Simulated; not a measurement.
# Geometry relaxation, with input and output: Ta₁₂O (part 1 of 2)

System: Ta₁₂O (slab, 13 atoms in the cell).
Method: DFT PBE, scalar-relativistic, plane waves, PAW, PAW set soft_1, no spin polarisation.

The structure derives from an entry of the Crystallography Open Database. The input holds or restrains some coordinates. Forces given for the steps count only the free coordinates.

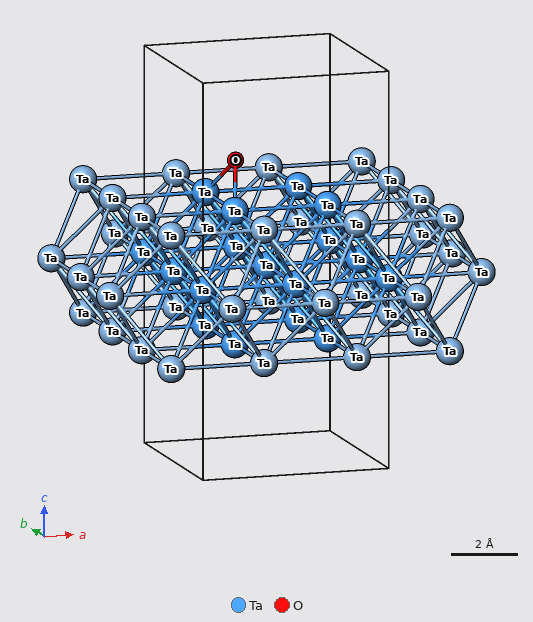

*The starting structure (ball-and-stick view of the cell of the calculation, with the vacuum cut short, seen slightly off an axis; neighbours outside the cell are drawn fainter). An atom can appear more than once, as a periodic image.*

Results in brief

- outcome: converged under the restraints of the input
- electrons treated: 162
- free energy: −119754.0662 eV
- work function, top face: 4.49 eV
- work function, bottom face: 4.56 eV
- Fermi energy: 3.109 eV
- gap on the k-point mesh: none (metallic)
- final volume: 701.80 Å³
- work function (upper face): 4.49 eV
- largest force (length of the vector) at the end, held atoms and coordinates included: 1.091 eV/Å
- hardware: 4 threads of Arm Neoverse V2, 24 GiB of memory available, shared host
- wall time: 50 s (CPU time 3.2 min)
- peak memory: 1.7 GiB

Spin–orbit coupling is left out, which matters for Ta.

Input
```yaml
crystal:
  lattice:
    - [5.9723607034, 0.0, 0.0]
    - [0.0, 5.9723607034, 0.0]
    - [0.0, 0.0, 19.6753827761]
  atoms:
    - { symbol: Ta, position: [0.25, 0.25, 0.2032997297] }
    - { symbol: Ta, position: [0.25, 0.75, 0.2032997297] }
    - { symbol: Ta, position: [0.75, 0.25, 0.2032997297] }
    - { symbol: Ta, position: [0.75, 0.75, 0.2032997297] }
    - { symbol: Ta, position: [0.0, 0.0, 0.3094166867] }
    - { symbol: Ta, position: [0.0, 0.5, 0.3094166867] }
    - { symbol: Ta, position: [0.5, 0.0, 0.3094166867] }
    - { symbol: Ta, position: [0.5, 0.5, 0.3094166867] }
    - { symbol: Ta, position: [0.25, 0.25, 0.4155132771] }
    - { symbol: Ta, position: [0.25, 0.75, 0.4155132771] }
    - { symbol: Ta, position: [0.75, 0.25, 0.4155132771] }
    - { symbol: Ta, position: [0.75, 0.75, 0.4155132771] }
    - { symbol: O, position: [0.3333333333, 0.5, 0.479552692] }
basis:
  ecutwfc: 420
kpoints:
  mp_grid: { grid: [5, 5, 1] }
hamiltonian:
  xc: pbe
  pseudopotentials: { kind: paw, paw: { folder: soft_1 } }
scf:
  occupations: { method: gaussian, width: 0.1 }
output:
  forces: true
  eigenvalues: true
relax:
  adjacent_minimum: "off"
  f_tol: 0.025
  max_steps: 16
  constraints:
    - { sites: [0, 1, 2, 3, 4, 5, 6, 7, 8, 9, 10, 11] }
    - { sites: [12], fix: xy }
efield:
  axis: 3
  dipole_correction: true
  ramp_width: 0.04
```

Launch command:
```bash
dft run input.yaml --threads 4 --pin off --max-ram 12288MiB --backend cpu --events-out ev --progress --plain --runs-dir out
```

What the program printed
```
Engine: dft, aarch64-unknown-linux-gnu
Pseudopotentials: kind: paw
Pseudopotential: Ta, paw, valence charge 13, recommended cutoff 420 eV (normal), [file]
Pseudopotential: O, paw, valence charge 6, recommended cutoff 420 eV (normal), [file]
Functional definition: PBE
  parameter kappa = 0.804
  parameter beta = 0.06672455060314922
  exchange = pbe_x(kappa = kappa, mu = beta*pi^2/3)
  correlation = pbe_c(beta = beta)
Crystal: 13 atoms, lattice volume = 701.803 Å³
Basis set: ecut = 420 eV, 13665 PW (Γ), exchange–correlation on 80×80×270 points (8 copies of the dense FFT grid, shifted against one another)
Bands: 98, of which v1, the nominal top of the filled ones, is band 81 counted from 1 (80 counted from 0)
Symmetry: 2 space group operations
Space group: Pm (ITA 6), of the structure as read, at distance tolerance 8.9e-5 Å
k-points: 9 of 25 (time reversal used)
Non-local potential: Ta, projectors of the file, l = 0: 3, l = 1: 2, l = 2: 2, l = 3: 1
Non-local potential: O, projectors of the file, l = 0: 2, l = 1: 2, l = 2: 1
PAW form: soft (Blöchl's): semilocal exchange-correlation on the pseudo side does not see the compensation charge
PAW one-centre angular grid: Ta, 590 points (default); XC on 64 Gauss nodes
PAW one-centre angular grid: O, 110 points (default); XC on 64 Gauss nodes
Initial density: superposition of atomic densities (neutral atoms: chi_scale 0, normalization atom)
Initial wavefunctions: pseudopotential atomic-orbital guess
Functional: x = pbe(κ = 0.804, μ = 0.2195149727645171), c = pbe(β = 0.06672455060314922)
SCF iter   1: F=—  HF=-119764.682019 eV  |F-HF|=—  |Δ(HF+E_count)|=         —  Δρ=4.97e-2  dr2=9.50e1  ethr=3.10e-3  p=0.000 e·Å  D=2.64e-6 V/Å  ΔV_dip=-0.00 eV  dr2_dipole=1.33e0  V_vac-E_F(+/−)=6.55/6.55 eV  ⟨swp⟩=9.3  Hψ=4165  notcnv=0
efield: sawtooth ramp at fractional position 0.8214 (placed from the atoms, in the widest stretch of the axis that holds none; the zero of the levels goes with the place), width 0.0400; the density the first Hamiltonian is built on has a dipole p = 0.000 e·Å; the dipole correction subtracts the counter field D = 2.64e-6 V/Å, which shifts the + side's vacuum level by -0.00 eV against the − side's; the planar-averaged density in the ramp window peaks in size at 3.5e-6 e/Å³
preconditioner: auto → LDOS  [metal: Δε(μ)=0.015 eV  Ē_g=4.136 eV  σ=0.100 eV  W_gap=0.09  n_scr=104 (ndim 8)  ℏωp=11.2 eV  f_vac=0.556  D(μ)=18.57/eV (n_scr^D=120)  β→1.0]
SCF iter   2: F=—  HF=-119758.476407 eV  |F-HF|=—  |Δ(HF+E_count)|=    6.21e0  Δρ=6.04e-2  dr2=3.61e1  ethr=3.10e-3  p=-0.004 e·Å  D=-1.10e-3 V/Å  ΔV_dip=0.02 eV  dr2_dipole=8.89e-1  V_vac-E_F(+/−)=3.65/3.63 eV  ⟨swp⟩=4.3  Hψ=2237  notcnv=0  defer=53
SCF iter   3: F=—  HF=-119754.089101 eV  |F-HF|=—  |Δ(HF+E_count)|=    4.39e0  Δρ=9.16e-3  dr2=1.24e0  ethr=3.10e-3  p=-0.034 e·Å  D=-8.84e-3 V/Å  ΔV_dip=0.17 eV  dr2_dipole=8.05e-2  V_vac-E_F(+/−)=4.94/4.77 eV  ⟨swp⟩=3.8  Hψ=2082  notcnv=0  defer=51
SCF iter   4: F=—  HF=-119754.035827 eV  |F-HF|=—  |Δ(HF+E_count)|=   5.33e-2  Δρ=2.38e-3  dr2=8.04e-2  ethr=7.63e-4  p=-0.011 e·Å  D=-2.92e-3 V/Å  ΔV_dip=0.06 eV  dr2_dipole=7.06e-3  V_vac-E_F(+/−)=4.67/4.61 eV  ⟨swp⟩=2.0  Hψ=1396  notcnv=0  defer=51
SCF iter   5: F=—  HF=-119754.045903 eV  |F-HF|=—  |Δ(HF+E_count)|=   1.01e-2  Δρ=7.60e-4  dr2=8.35e-3  ethr=4.96e-5  p=-0.009 e·Å  D=-2.38e-3 V/Å  ΔV_dip=0.05 eV  dr2_dipole=4.57e-4  V_vac-E_F(+/−)=4.60/4.55 eV  ⟨swp⟩=2.1  Hψ=1135  notcnv=0  defer=51
SCF iter   6: F=—  HF=-119754.046847 eV  |F-HF|=—  |Δ(HF+E_count)|=   9.43e-4  Δρ=3.04e-4  dr2=6.22e-4  ethr=5.15e-6  p=-0.004 e·Å  D=-1.14e-3 V/Å  ΔV_dip=0.02 eV  dr2_dipole=1.30e-6  V_vac-E_F(+/−)=4.58/4.56 eV  ⟨swp⟩=2.8  Hψ=1538  notcnv=0  defer=51
SCF iter   7: F=—  HF=-119754.047160 eV  |F-HF|=—  |Δ(HF+E_count)|=   3.13e-4  Δρ=1.27e-4  dr2=1.40e-4  ethr=3.84e-7  p=-0.003 e·Å  D=-7.03e-4 V/Å  ΔV_dip=0.01 eV  dr2_dipole=1.43e-7  V_vac-E_F(+/−)=4.57/4.56 eV  ⟨swp⟩=2.1  Hψ=1322  notcnv=0  defer=51
SCF iter   8: F=—  HF=-119754.047236 eV  |F-HF|=—  |Δ(HF+E_count)|=   7.63e-5  Δρ=4.94e-5  dr2=1.83e-5  ethr=8.67e-8  p=-0.002 e·Å  D=-5.00e-4 V/Å  ΔV_dip=0.01 eV  dr2_dipole=5.58e-7  V_vac-E_F(+/−)=4.57/4.56 eV  ⟨swp⟩=2.8  Hψ=1576  notcnv=0  defer=51
SCF iter   9: F=-119754.047255 eV  HF=-119754.047250 eV  |F-HF|=4.83e-6  |Δ(HF+E_count)|=   1.35e-5  Δρ=2.18e-5  dr2=2.45e-6  ethr=9.65e-9  p=-0.002 e·Å  D=-4.25e-4 V/Å  ΔV_dip=0.01 eV  dr2_dipole=4.02e-8  V_vac-E_F(+/−)=4.57/4.56 eV  ⟨swp⟩=18.1  Hψ=4321  notcnv=0
SCF 1 converged in 9 iterations: F = -119754.047255 eV  dr2 = 2.45e-6
  greatest PAW one-centre occupation: 0.999 electrons in one spin orbital (limit 2), on the Ta atom at site 4 (counted from 0), in its partial waves of l = 0
relax step   1: F+E_penalty+E_count = -119754.04725467 eV  Δ(F+E_penalty+E_count) = +0.000e0 eV  max|allowed force component| = 6.930e-1 eV/Å  Δτ_max = 0.0000 Å  (9 SCF iters, dr2 threshold 1.56e-5 eV, accepted)
Initial density: handed on by an earlier stage of this run
Initial wavefunctions: those handed on with the density
iter 1 solved again at ethr=8.07e-6 eV; its pass at ethr=3.10e-3 eV (dr2=1.31e-2 eV) is discarded
SCF iter   1: F=—  HF=-119754.068096 eV  |F-HF|=—  |Δ(HF+E_count)|=         —  Δρ=1.06e-3  dr2=1.29e-2  ethr=8.07e-6  p=-0.002 e·Å  D=-4.26e-4 V/Å  ΔV_dip=0.01 eV  dr2_dipole=3.34e-3  V_vac-E_F(+/−)=4.56/4.56 eV  ⟨swp⟩=2.6  Hψ=2410  notcnv=0  defer=27
efield: sawtooth ramp at fractional position 0.8214 (handed on by an earlier solve), width 0.0400; the density the first Hamiltonian is built on has a dipole p = -0.002 e·Å; the dipole correction subtracts the counter field D = -4.26e-4 V/Å, which shifts the + side's vacuum level by +0.01 eV against the − side's; the planar-averaged density in the ramp window peaks in size at 5.4e-6 e/Å³
preconditioner: auto → LDOS  [metal: Δε(μ)=0.048 eV  Ē_g=3.464 eV  σ=0.100 eV  W_gap=0.26  n_scr=104 (ndim 8)  ℏωp=11.2 eV  f_vac=0.562  D(μ)=14.74/eV (n_scr^D=84)  β→1.0]
SCF iter   2: F=—  HF=-119754.065513 eV  |F-HF|=—  |Δ(HF+E_count)|=   2.58e-3  Δρ=6.28e-4  dr2=2.76e-3  ethr=7.94e-6  p=0.011 e·Å  D=2.75e-3 V/Å  ΔV_dip=-0.05 eV  dr2_dipole=6.45e-7  V_vac-E_F(+/−)=4.51/4.56 eV  ⟨swp⟩=3.0  Hψ=1159  notcnv=0  defer=27
SCF iter   3: F=—  HF=-119754.065069 eV  |F-HF|=—  |Δ(HF+E_count)|=   4.44e-4  Δρ=1.87e-4  dr2=2.90e-4  ethr=1.71e-6  p=0.009 e·Å  D=2.45e-3 V/Å  ΔV_dip=-0.05 eV  dr2_dipole=4.36e-9  V_vac-E_F(+/−)=4.51/4.56 eV  ⟨swp⟩=3.0  Hψ=1487  notcnv=0  defer=27
SCF iter   4: F=—  HF=-119754.065106 eV  |F-HF|=—  |Δ(HF+E_count)|=   3.65e-5  Δρ=4.93e-5  dr2=3.63e-5  ethr=1.79e-7  p=0.011 e·Å  D=2.71e-3 V/Å  ΔV_dip=-0.05 eV  dr2_dipole=2.47e-6  V_vac-E_F(+/−)=4.51/4.56 eV  ⟨swp⟩=3.0  Hψ=1710  notcnv=0  defer=27
SCF iter   5: F=-119754.065120 eV  HF=-119754.065122 eV  |F-HF|=1.93e-6  |Δ(HF+E_count)|=   1.66e-5  Δρ=2.84e-5  dr2=9.78e-6  ethr=1.85e-8  p=0.011 e·Å  D=2.77e-3 V/Å  ΔV_dip=-0.05 eV  dr2_dipole=1.43e-7  V_vac-E_F(+/−)=4.51/4.56 eV  ⟨swp⟩=13.0  Hψ=3902  notcnv=0
SCF 2 converged in 5 iterations: F = -119754.065120 eV  dr2 = 9.78e-6
relax step   2: F+E_penalty+E_count = -119754.06512047 eV  Δ(F+E_penalty+E_count) = -1.787e-2 eV  max|allowed force component| = 1.677e-1 eV/Å  Δτ_max = 0.0412 Å  (5 SCF iters, dr2 threshold 3.00e-5 eV, accepted)
SCF iter   1: F=—  HF=-119754.066514 eV  |F-HF|=—  |Δ(HF+E_count)|=         —  Δρ=3.30e-4  dr2=1.33e-3  ethr=7.58e-6  p=0.011 e·Å  D=2.77e-3 V/Å  ΔV_dip=-0.05 eV  dr2_dipole=3.19e-4  V_vac-E_F(+/−)=4.51/4.56 eV  ⟨swp⟩=2.3  Hψ=1406  notcnv=0  defer=1
efield: sawtooth ramp at fractional position 0.8214 (handed on by an earlier solve), width 0.0400; the density the first Hamiltonian is built on has a dipole p = 0.011 e·Å; the dipole correction subtracts the counter field D = 2.77e-3 V/Å, which shifts the + side's vacuum level by -0.05 eV against the − side's; the planar-averaged density in the ramp window peaks in size at 5.5e-6 e/Å³
preconditioner: auto → LDOS  [metal: Δε(μ)=0.043 eV  Ē_g=3.471 eV  σ=0.100 eV  W_gap=0.24  n_scr=104 (ndim 8)  ℏωp=11.2 eV  f_vac=0.562  D(μ)=14.70/eV (n_scr^D=84)  β→1.0]
SCF iter   2: F=—  HF=-119754.066199 eV  |F-HF|=—  |Δ(HF+E_count)|=   3.16e-4  Δρ=1.89e-4  dr2=2.77e-4  ethr=8.19e-7  p=0.014 e·Å  D=3.73e-3 V/Å  ΔV_dip=-0.07 eV  dr2_dipole=9.88e-7  V_vac-E_F(+/−)=4.49/4.56 eV  ⟨swp⟩=3.0  Hψ=1343  notcnv=0  defer=1
SCF iter   3: F=—  HF=-119754.066165 eV  |F-HF|=—  |Δ(HF+E_count)|=   3.39e-5  Δρ=6.26e-5  dr2=3.74e-5  ethr=1.71e-7  p=0.014 e·Å  D=3.64e-3 V/Å  ΔV_dip=-0.07 eV  dr2_dipole=6.47e-8  V_vac-E_F(+/−)=4.49/4.56 eV  ⟨swp⟩=3.0  Hψ=1538  notcnv=0  defer=1
SCF iter   4: F=—  HF=-119754.066176 eV  |F-HF|=—  |Δ(HF+E_count)|=   1.07e-5  Δρ=1.79e-5  dr2=4.85e-6  ethr=2.31e-8  p=0.014 e·Å  D=3.72e-3 V/Å  ΔV_dip=-0.07 eV  dr2_dipole=4.14e-7  V_vac-E_F(+/−)=4.49/4.56 eV  ⟨swp⟩=2.9  Hψ=1596  notcnv=0  defer=1
SCF iter   5: F=-119754.066179 eV  HF=-119754.066179 eV  |F-HF|=1.56e-7  |Δ(HF+E_count)|=   3.50e-6  Δρ=1.04e-5  dr2=1.25e-6  ethr=1.08e-9  p=0.015 e·Å  D=3.74e-3 V/Å  ΔV_dip=-0.07 eV  dr2_dipole=1.99e-8  V_vac-E_F(+/−)=4.49/4.56 eV  ⟨swp⟩=12.1  Hψ=4070  notcnv=0
SCF 3 converged in 5 iterations: F = -119754.066179 eV  dr2 = 1.25e-6
relax step   3: F+E_penalty+E_count = -119754.06617926 eV  Δ(F+E_penalty+E_count) = -1.059e-3 eV  max|allowed force component| = 2.736e-3 eV/Å  Δτ_max = 0.0127 Å  (5 SCF iters, dr2 threshold 1.76e-6 eV, accepted)
iter 1 solved again at ethr=7.81e-10 eV; its pass at ethr=3.10e-3 eV (dr2=1.27e-6 eV) is discarded
SCF iter   1: F=—  HF=-119754.065947 eV  |F-HF|=—  |Δ(HF+E_count)|=         —  Δρ=1.05e-5  dr2=1.27e-6  ethr=7.81e-10  p=0.015 e·Å  D=3.74e-3 V/Å  ΔV_dip=-0.07 eV  dr2_dipole=1.99e-8  V_vac-E_F(+/−)=4.49/4.56 eV  ⟨swp⟩=1.0  Hψ=2106  notcnv=0
efield: sawtooth ramp at fractional position 0.8214 (handed on by an earlier solve), width 0.0400; the density the first Hamiltonian is built on has a dipole p = 0.015 e·Å; the dipole correction subtracts the counter field D = 3.74e-3 V/Å, which shifts the + side's vacuum level by -0.07 eV against the − side's; the planar-averaged density in the ramp window peaks in size at 5.5e-6 e/Å³
preconditioner: auto → LDOS  [metal: Δε(μ)=0.044 eV  Ē_g=3.472 eV  σ=0.100 eV  W_gap=0.24  n_scr=104 (ndim 8)  ℏωp=11.2 eV  f_vac=0.562  D(μ)=14.67/eV (n_scr^D=84)  β→1.0]
SCF iter   2: F=—  HF=-119754.066180 eV  |F-HF|=—  |Δ(HF+E_count)|=   2.33e-4  Δρ=6.16e-6  dr2=5.06e-7  ethr=7.81e-10  p=0.015 e·Å  D=3.75e-3 V/Å  ΔV_dip=-0.07 eV  dr2_dipole=3.66e-8  V_vac-E_F(+/−)=4.49/4.56 eV  ⟨swp⟩=2.0  Hψ=1453  notcnv=0
SCF iter   3: F=-119754.066180 eV  HF=-119754.066180 eV  |F-HF|=1.40e-7  |Δ(HF+E_count)|=   1.32e-7  Δρ=3.09e-6  dr2=8.74e-8  ethr=6.17e-11  p=0.015 e·Å  D=3.75e-3 V/Å  ΔV_dip=-0.07 eV  dr2_dipole=5.15e-9  V_vac-E_F(+/−)=4.49/4.56 eV  ⟨swp⟩=3.4  Hψ=3497  notcnv=0
SCF 4 converged in 3 iterations: F = -119754.066180 eV  dr2 = 8.74e-8
relax step   4: F+E_penalty+E_count = -119754.06618005 eV  Δ(F+E_penalty+E_count) = -7.873e-7 eV  max|allowed force component| = 2.703e-3 eV/Å  Δτ_max = 0.0000 Å  (3 SCF iters, accepted)
```

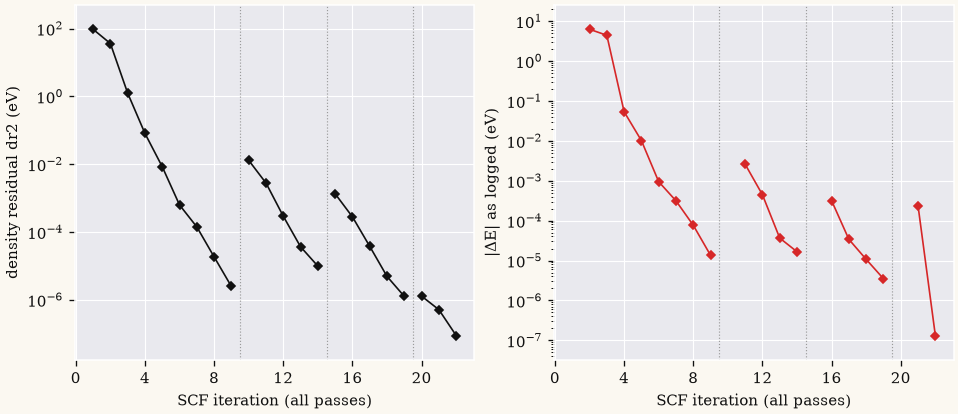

*Convergence of the self-consistent field: density residual dr2 and size of the energy change against the SCF iteration. The dotted lines part the SCF passes of the relaxation: geometry steps, rejected trials and re-solves on a re-selected basis.*

The passes take 9, 5, 5 and 3 iterations.

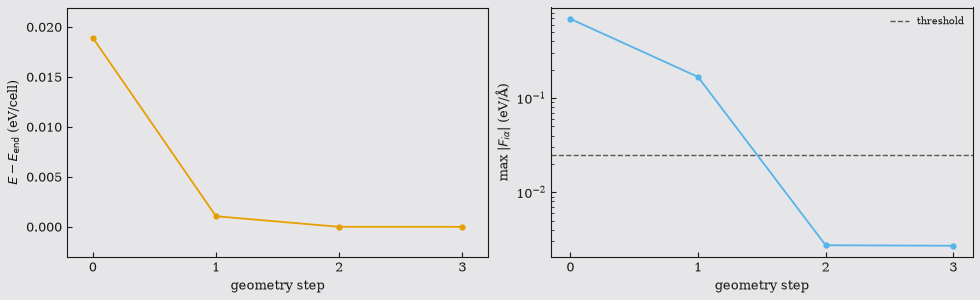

*Progress of the restrained relaxation, step by step (the first geometry is step 0 here and step 1 in the log).*

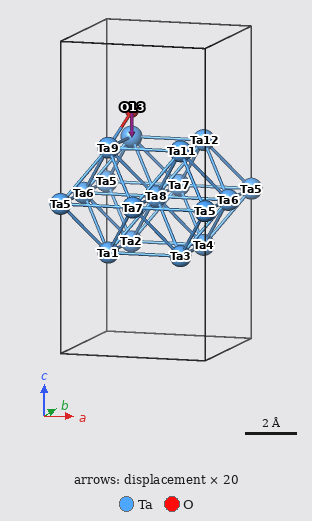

*The starting structure with the displacements as pink arrows, magnified 20 times (ball-and-stick view of the cell of the calculation, with the vacuum cut short, seen slightly off an axis).*

The largest move is that of O13, 0.054 Å. Ta stays in place. The cell doesn't change. Among the contacts that change: Ta10–O13 2.016 → 1.983 Å. Among the angles that change: Ta9–O13–Ta10 95.6° → 97.7°. Over 3 geometry steps the energy falls by 18.9 meV per cell of the calculation. Largest force component: 0.69 eV/Å at the start, 0.0027 eV/Å at the end. (Atoms are counted from 1 in the order of the input.)
